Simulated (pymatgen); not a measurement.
# TiZnO₃: X-ray and neutron lines compared

TiZnO₃, trigonal, space group R3̄ (No. 148), a = 5.129 Å and c = 14.084 Å (computed by DFT). The two patterns below are simulations from the same structure, for Co Kα radiation (1.7903 Å) and neutrons of 1.909 Å (without magnetic scattering). The axis Q = 4π sin θ/λ doesn’t depend on the wavelength, so lines of the same planes stand at the same place.

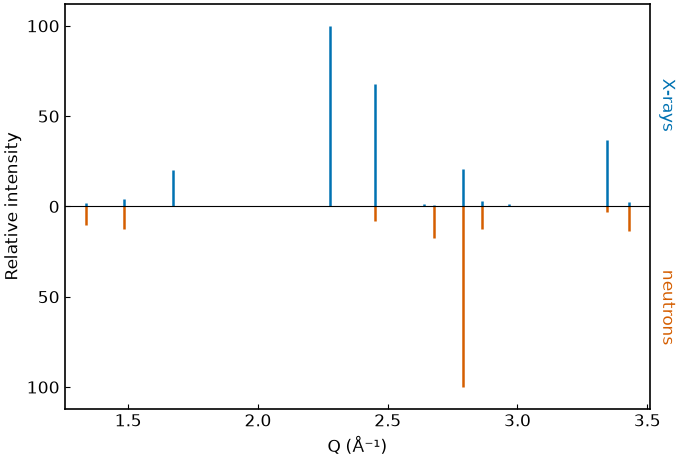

In the range that both cover, (104) (d = 2.759 Å) is the strongest line with X-rays and (21̄3) (d = 2.251 Å) with neutrons. (21̄3) goes from 21 % with X-rays to 100 % with neutrons. (110) goes from 68 % with X-rays to 8 % with neutrons. X-rays scatter from electrons, so Zn with 30 of them outweighs O with 8, and the atoms' scattering falls off towards high Q. Neutrons scatter from nuclei, without such a fall-off, and with scattering lengths that have nothing to do with the number of electrons: 5.7 fm for Zn, −3.4 fm for Ti and 5.8 fm for O. The negative sign of Ti means a phase opposite to that of the other nuclei. Both patterns are scaled to their strongest line in the range shown; lines under about 2 % are missing. The run says nothing on whether this crystal structure is the stable one.

Wall times of the underlying runs (pymatgen, TiZnO3), all on 1 thread of Arm Neoverse V2, shared host:

| run | wall time |
| --- | --- |
| X-ray powder pattern | 1.1 s |
| neutron powder pattern | 1.1 s |
